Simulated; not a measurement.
**Band-structure calculation, with input and output: ZnSiP₂**

System: ZnSiP₂ (I-42d, 8 atoms in the cell).
Method: DFT, PBE, plane waves, PAW, no spin polarisation.

The structure derives from a Materials Project entry. The geometry comes from this level: r2SCAN. Figures and captions count atoms from 1; the log counts them from 0 in places.

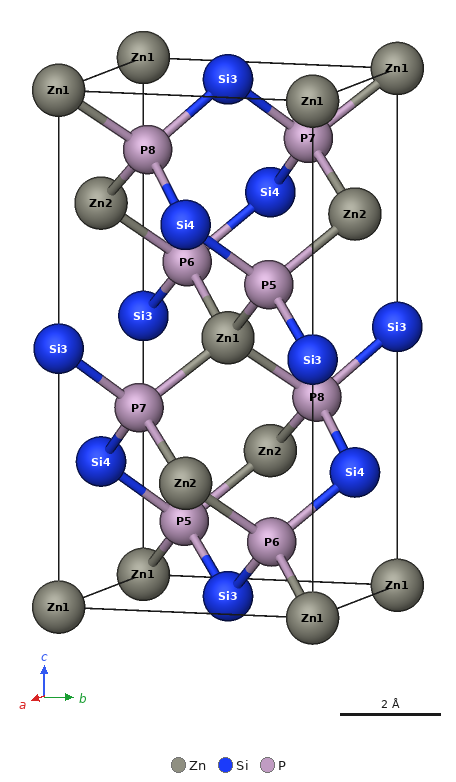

*The structure (ball-and-stick view of the cell 2 times as large as that of the calculation, set on its symmetry axes, seen slightly off an axis; atoms are numbered from 1 in the order of the input). An atom can appear more than once, as a periodic image.*

Near neighbours in the periodic cell (some may lie outside the picture): Zn has 4 P at 2.36 Å; Si has 4 P at 2.26 Å; P has 2 Si at 2.26 Å and 2 Zn at 2.36 Å.

### Input
```yaml
crystal:
  lattice:
    - [-2.6881834114, 2.6881834114, 5.2340656637]
    - [2.6881834114, -2.6881834114, 5.2340656637]
    - [2.6881834114, 2.6881834114, -5.2340656637]
  atoms:
    - { symbol: Zn, position: [0.0, 0.0, 0.0] }
    - { symbol: Zn, position: [0.75, 0.25, 0.5] }
    - { symbol: Si, position: [0.5, 0.5, 0.0] }
    - { symbol: Si, position: [0.25, 0.75, 0.5] }
    - { symbol: P, position: [0.375, 0.3918759368, 0.5168759368] }
    - { symbol: P, position: [0.875, 0.8581240632, 0.4831240632] }
    - { symbol: P, position: [0.6081240632, 0.125, 0.9831240632] }
    - { symbol: P, position: [0.1418759368, 0.625, 0.0168759368] }
kpoints:
  mp_grid: { grid: [6, 6, 6] }
  band_path:
    path:
      - [[0.0, 0.0, 0.0], [6.635405007844e-18, -6.635405007844e-18, 0.5], [0.25, 0.25, 0.25], [-3.586725385399e-18, 0.5, 3.586725385399e-18], [0.0, 0.0, 0.0], [0.5, 0.5, -0.5], [0.3159446349822, 0.6840553650178, -0.3159446349822]]
      - [[-0.3159446349822, 0.3159446349822, 0.3159446349822], [0.0, 0.0, 0.0]]
      - [[6.635405007844e-18, -6.635405007844e-18, 0.5], [-0.1318892699643, 0.1318892699643, 0.5]]
      - [[0.5, 0.5, -0.1318892699643], [0.5, 0.5, -0.5]]
    npoints: 10
hamiltonian:
  xc: pbe
scf:
  occupations: { method: fermi_dirac, width: 0.02 }
  n_extra_bands: 6
output:
  forces: true
  stress: true
  eigenvalues: true
  write_density: true
  write_potential: true
  elf: true
  volumetric_format: npy
```

Machine: 4 threads of Arm Neoverse V2, 24 GiB of memory available, shared host.

Launch command:
```bash
dft run input.yaml --threads 4 --pin off --max-ram 5529MiB --backend cpu --events-out ev --progress --plain --runs-dir out
```

### Log
```
scf.n_extra_bands = 6 over 26 filled bands (N_el = 52.0): the run solves 32 bands
Engine: dft, aarch64-unknown-linux-gnu
Pseudopotentials: kind: paw
Pseudopotential: Zn, paw, valence charge 12, recommended cutoff 420 eV (normal), Zn.paw
Pseudopotential: Si, paw, valence charge 4, recommended cutoff 420 eV (normal), Si.paw
Pseudopotential: P, paw, valence charge 5, recommended cutoff 420 eV (normal), P.paw
Functional definition: PBE
  parameter kappa = 0.804
  parameter beta = 0.06672455060314922
  exchange = pbe_x(kappa = kappa, mu = beta*pi^2/3)
  correlation = pbe_c(beta = beta)
Crystal: 8 atoms, lattice volume = 151.292 Å³
Basis set: ecut = 420 eV, 2921 PW (Γ), exchange–correlation on 90×90×90 points (8 copies of the dense FFT grid, shifted against one another)
Bands: 32, of which v1, the nominal top of the filled ones, is band 26 counted from 1 (25 counted from 0)
Symmetry: 8 space group operations
Space group: I-42d (ITA 122), of the structure as read, at distance tolerance 5.3e-5 Å
k-points: 30 of 216 (time reversal used)
Non-local potential: Zn, projectors of the file, l = 0: 2, l = 1: 2, l = 2: 3, l = 3: 1
Non-local potential: Si, projectors of the file, l = 0: 2, l = 1: 2, l = 2: 2
Non-local potential: P, projectors of the file, l = 0: 2, l = 1: 2, l = 2: 2
PAW form: soft (Blöchl's): semilocal exchange-correlation on the pseudo side does not see the compensation charge
PAW one-centre angular grid: Zn, 590 points (default); XC on 64 Gauss nodes
PAW one-centre angular grid: Si, 110 points (default); XC on 64 Gauss nodes
PAW one-centre angular grid: P, 110 points (default); XC on 64 Gauss nodes
Initial density: superposition of atomic densities (neutral atoms: chi_scale 0, normalization atom), corrected by the library's trained network
Initial wavefunctions: pseudopotential atomic-orbital guess
Functional: x = pbe(κ = 0.804, μ = 0.2195149727645171), c = pbe(β = 0.06672455060314922)
SCF iter   1: F=—  HF=-10935.051191 eV  |F-HF|=—  |Δ(HF+E_count)|=         —  Δρ=9.96e-4  dr2=9.09e-4  ethr=1.77e-3  ⟨swp⟩=9.7  Hψ=5601  notcnv=0
preconditioner: auto → Resta (q_TF=auto, 2.283 Å⁻¹)  ε∞=6.9  [insulator: Δε(μ)=1.313 eV  Ē_g=8.942 eV  σ=0.020 eV  W_gap=1.00  n_scr=30 (ndim 8)  ℏωp=21.8 eV  f_vac=0.000  D(μ)=0.00/eV (n_scr^D=0)  ε∞_Penn≈6.9]
SCF iter   2: F=—  HF=-10935.050004 eV  |F-HF|=—  |Δ(HF+E_count)|=   1.19e-3  Δρ=6.03e-4  dr2=3.54e-4  ethr=1.75e-6  ⟨swp⟩=3.0  Hψ=2380  notcnv=0  defer=47
SCF iter   3: F=—  HF=-10935.050115 eV  |F-HF|=—  |Δ(HF+E_count)|=   1.11e-4  Δρ=1.40e-4  dr2=4.42e-5  ethr=6.81e-7  ⟨swp⟩=2.0  Hψ=1692  notcnv=0  defer=47
SCF iter   4: F=—  HF=-10935.050138 eV  |F-HF|=—  |Δ(HF+E_count)|=   2.31e-5  Δρ=8.28e-5  dr2=1.11e-5  ethr=8.50e-8  ⟨swp⟩=2.0  Hψ=1552  notcnv=0  defer=47
SCF iter   5: F=—  HF=-10935.050136 eV  |F-HF|=—  |Δ(HF+E_count)|=   1.93e-6  Δρ=5.35e-5  dr2=6.37e-6  ethr=2.14e-8  ⟨swp⟩=2.0  Hψ=1525  notcnv=0  defer=47
SCF iter   6: F=—  HF=-10935.050136 eV  |F-HF|=—  |Δ(HF+E_count)|=   1.55e-7  Δρ=1.32e-5  dr2=3.62e-7  ethr=1.23e-8  ⟨swp⟩=2.0  Hψ=1690  notcnv=0  defer=47
SCF iter   7: F=-10935.050136 eV  HF=-10935.050136 eV  |F-HF|=5.20e-9  |Δ(HF+E_count)|=   2.80e-8  Δρ=2.99e-6  dr2=1.70e-8  ethr=1.92e-10  ⟨swp⟩=15.7  Hψ=7814  notcnv=0
SCF 1 converged in 7 iterations: F = -10935.050136 eV  dr2 = 1.70e-8
  greatest PAW one-centre occupation: 0.981 electrons in one spin orbital (limit 2), on the Zn atom at site 1 (counted from 0), in its partial waves of l = 2
NSCF: frozen V_eff on 94 k-points
SCF converged after 7 iterations
Free energy (F): -10935.050136 eV
Harris-Foulkes:  -10935.050136 eV  (|F-HF|=5.20e-9)
Internal energy: -10935.050136 eV  (E = F + TS)
E sigma→0 (E₀):  -10935.050136 eV
Fermi energy:    7.518695 eV
--- Per-component energies (eV) ---
  E_band       = 54.309359
  E_kinetic    = 628.345762
  E_local      = -4488.703041  (includes V_loc(G=0)·N_el)
  E_nonlocal   = 1407.913359
  E_hartree    = 1884.645762
  E_xc         = -634.173322
  E_vxc        = -444.913568  (∫ρ·V_xc dr)
  E_paw        = -6952.147630  (= ΣΔE_a)
  E_vpaw       = -817.628903  (= ΣTr[D̂ρ^β])
  E_aug_tail   = -0.000689  (compensation charges beyond the density's cutoff)
  E_ewald      = -2780.930337
  E_smearing   = -0.000000  (= −TS)
  E_closure    = -0.000000  (closes the sum)
  Σ components = -10935.050136   (vs F -10935.050136, Δ=0.00e0)
--- Forces (eV/Å), atoms counted from 1 ---
  atom   1  Zn     0.00000000     0.00000000     0.00000000
  atom   2  Zn     0.00000000    -0.00000000     0.00000000
  atom   3  Si     0.00000000     0.00000000     0.00000000
  atom   4  Si     0.00000000     0.00000000     0.00000000
  atom   5  P     -0.02145990     0.00000000     0.00000000
  atom   6  P      0.02145990     0.00000000     0.00000000
  atom   7  P      0.00000000     0.02145990     0.00000000
  atom   8  P     -0.00000000    -0.02145990    -0.00000000
  max |Σ_I F_I| component: 1.39e-16 eV/Å
--- Stress (GPa, compression-positive) ---
        2.027356       0.000000       0.000000
        0.000000       2.027356       0.000000
        0.000000       0.000000       1.957601
  P = ⅓ Tr σ = 2.0041 GPa (20.041 kbar)
--- Band table (eV; the first three rows and the last of 30) ---
  k-point 0: bands = ["-6.1892", "-3.2539", "-3.2455", "-3.2455", "-1.7337", "0.0866", "0.1453", "0.1453", "0.1549", "0.2795", "0.3025", "0.3080", "0.4218", "0.4338", "0.4338", "0.6102", "2.1021", "2.5136", "2.5136", "2.8302", "3.3493", "4.5192", "4.5192", "6.7350", "6.7350", "6.8617", "8.1758", "8.7589", "9.4742", "10.1633", "10.1633", "10.3335"]
  k-point 1: bands = ["-5.9954", "-3.6191", "-3.4456", "-3.2719", "-1.4084", "-0.0398", "0.0996", "0.1412", "0.1877", "0.2255", "0.2467", "0.3431", "0.3540", "0.4540", "0.4734", "0.7057", "1.9420", "2.5931", "2.7674", "3.3257", "3.3899", "4.5118", "4.8078", "5.4390", "6.2103", "6.6555", "8.6124", "9.7916", "10.0062", "10.2706", "10.5991", "10.8741"]
  k-point 2: bands = ["-5.4693", "-4.2157", "-3.7398", "-3.4481", "-0.8519", "-0.2249", "0.1094", "0.1342", "0.1858", "0.2053", "0.2458", "0.2940", "0.3579", "0.3712", "0.4914", "0.5024", "1.5155", "2.4234", "3.1547", "3.7589", "4.4002", "4.6345", "5.0733", "5.1746", "5.8780", "6.4472", "9.2134", "9.6270", "9.7499", "10.5886", "10.8017", "10.9550"]
  k-point 29: bands = ["-5.2032", "-5.2032", "-3.2910", "-3.2910", "-0.4859", "-0.4859", "0.1354", "0.1354", "0.1959", "0.1959", "0.2729", "0.2729", "0.3529", "0.3529", "0.6091", "0.6091", "3.0125", "3.0125", "3.2258", "3.2258", "4.6893", "4.6893", "4.9783", "4.9783", "5.7442", "5.7442", "8.3848", "8.3848", "8.5766", "8.5766", "9.4255", "9.4255"]
```

### File rho_z.tsv
```
# z_ang	rho[e/angstrom^3]
# format = dft-planar-average/11
# lattice	-2.688183411	2.688183411	5.234065664
# lattice	2.688183411	-2.688183411	5.234065664
# lattice	2.688183411	2.688183411	-5.234065664
# sites	8
# site	30	0.000000000	0.000000000	0.000000000
# site	30	0.000000000	2.688183411	2.617032832
# site	14	0.000000000	0.000000000	5.234065664
# site	14	2.688183411	0.000000000	2.617032832
# site	15	1.434822932	1.344091706	1.308516416
# site	15	1.253360479	1.344091706	6.542582080
# site	15	1.344091706	3.941543890	-1.308516416
# site	15	1.344091706	-1.253360479	3.925549248
0.000000	5.946948e-1
0.143756	5.702587e-1
0.287512	5.076968e-1
0.431267	4.312799e-1
0.575023	3.628811e-1
0.718779	3.122513e-1
0.862535	2.783293e-1
1.006291	2.557385e-1
1.150046	2.397758e-1
1.293802	2.281013e-1
1.437558	2.203182e-1
1.581314	2.168456e-1
1.725070	2.180136e-1
1.868825	2.237031e-1
2.012581	2.334603e-1
2.156337	2.471318e-1
2.300093	2.659613e-1
2.443849	2.935122e-1
2.587604	3.352298e-1
2.731360	3.951536e-1
2.875116	4.696257e-1
3.018872	5.423577e-1
3.162628	5.883992e-1
3.306383	5.883992e-1
3.450139	5.423577e-1
3.593895	4.696257e-1
3.737651	3.951536e-1
3.881407	3.352298e-1
4.025162	2.935122e-1
4.168918	2.659613e-1
4.312674	2.471318e-1
4.456430	2.334603e-1
4.600186	2.237031e-1
4.743941	2.180136e-1
4.887697	2.168456e-1
5.031453	2.203182e-1
5.175209	2.281013e-1
5.318965	2.397758e-1
5.462720	2.557385e-1
5.606476	2.783293e-1
5.750232	3.122513e-1
5.893988	3.628811e-1
6.037744	4.312799e-1
6.181499	5.076968e-1
6.325255	5.702587e-1
```

### File v_z.tsv
```
# z_ang	v_es[eV]	v_tot[eV]
# format = dft-planar-average/11
# xc	pbe
# density_cutoff_ev	1680
# datasets	Zn=:simpson_from_first_knot:soft	Si=:simpson_from_first_knot:soft	P=:simpson_from_first_knot:soft
# lattice	-2.688183411	2.688183411	5.234065664
# lattice	2.688183411	-2.688183411	5.234065664
# lattice	2.688183411	2.688183411	-5.234065664
# sites	8
# site	30	0.000000000	0.000000000	0.000000000
# site	30	0.000000000	2.688183411	2.617032832
# site	14	0.000000000	0.000000000	5.234065664
# site	14	2.688183411	0.000000000	2.617032832
# site	15	1.434822932	1.344091706	1.308516416
# site	15	1.253360479	1.344091706	6.542582080
# site	15	1.344091706	3.941543890	-1.308516416
# site	15	1.344091706	-1.253360479	3.925549248
0.000000	-2.171085e0	-1.255167e1
0.143756	-2.018611e0	-1.236390e1
0.287512	-1.566734e0	-1.181614e1
0.431267	-8.351213e-1	-1.094895e1
0.575023	1.377051e-1	-9.818203e0
0.718779	1.290317e0	-8.497732e0
0.862535	2.539786e0	-7.086235e0
1.006291	3.785786e0	-5.703703e0
1.150046	4.918240e0	-4.473040e0
1.293802	5.833516e0	-3.496725e0
1.437558	6.453656e0	-2.843327e0
1.581314	6.726663e0	-2.557197e0
1.725070	6.635379e0	-2.652793e0
1.868825	6.184462e0	-3.126277e0
2.012581	5.408488e0	-3.948153e0
2.156337	4.373185e0	-5.062163e0
2.300093	3.169950e0	-6.383512e0
2.443849	1.908905e0	-7.796166e0
2.587604	6.962349e-1	-9.176159e0
2.731360	-3.755516e-1	-1.041242e1
2.875116	-1.234003e0	-1.141931e1
3.018872	-1.829247e0	-1.213292e1
3.162628	-2.132893e0	-1.250447e1
3.306383	-2.132893e0	-1.250447e1
3.450139	-1.829247e0	-1.213292e1
3.593895	-1.234003e0	-1.141931e1
3.737651	-3.755516e-1	-1.041242e1
3.881407	6.962349e-1	-9.176159e0
4.025162	1.908905e0	-7.796166e0
4.168918	3.169950e0	-6.383512e0
4.312674	4.373185e0	-5.062163e0
4.456430	5.408488e0	-3.948153e0
4.600186	6.184462e0	-3.126277e0
4.743941	6.635379e0	-2.652793e0
4.887697	6.726663e0	-2.557197e0
5.031453	6.453656e0	-2.843327e0
5.175209	5.833516e0	-3.496725e0
5.318965	4.918240e0	-4.473040e0
5.462720	3.785786e0	-5.703703e0
5.606476	2.539786e0	-7.086235e0
5.750232	1.290317e0	-8.497732e0
5.893988	1.377051e-1	-9.818203e0
6.037744	-8.351213e-1	-1.094895e1
6.181499	-1.566734e0	-1.181614e1
6.325255	-2.018611e0	-1.236390e1
```

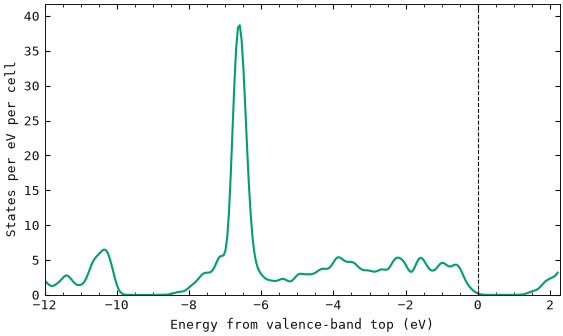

*Density of states (the curve is built from the levels of the k mesh with Gaussians 0.3 eV wide, which also blur the band edges), with energies from the valence-band top.*

There is a gap of 1.31 eV on the k-point mesh. The curves stop near 1.6 eV above the Fermi level, where the computed bands end. Small ripples come from the finite k-point mesh.

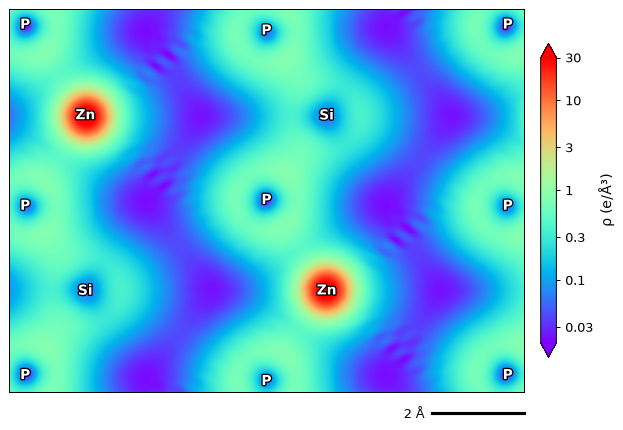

*Valence electron density on the (110) plane of the conventional cell.*

The section cuts through Zn, Si and P sites. Si–P (2.26 Å): ρ is about 0.69 e/Å³ halfway. Zn–P (2.36 Å): the density is about 0.5 e/Å³ at the midpoint. Away from the nuclei the density in this plane falls to 0.02 e/Å³ at its lowest. In a PAW calculation such maps are meaningful between the atoms, not at the nuclei.

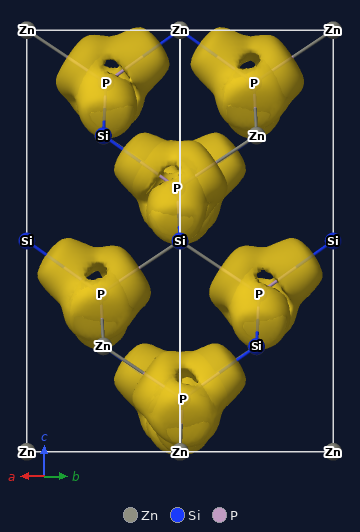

*Isosurface of the ELF at 0.7 (yellow), seen along [110]. Core shells and regions of very low density are left out. Sticks mark near contacts. The outline is the cell set on symmetry axes.*

Along the contacts the grid gives the following. Si–P (2.26 Å): the ELF peaks at about 0.95 between the atoms, as expected for localised, shared-pair bonding. Zn–P (2.36 Å): the ELF is about 0.65 at the midpoint.

### Key numbers

```tsv
quantity	value
outcome	converged
space group (tolerance 0.01 Å)	I-42d (122)
electrons treated	52
free energy	−10935.0501 eV
Fermi energy	7.519 eV
gap on the k-point mesh	1.31 eV
pressure	2.00 GPa
largest force (length of the vector)	0.021 eV/Å
wall time	10 s (CPU time 41 s)
peak memory	0.63 GiB
```
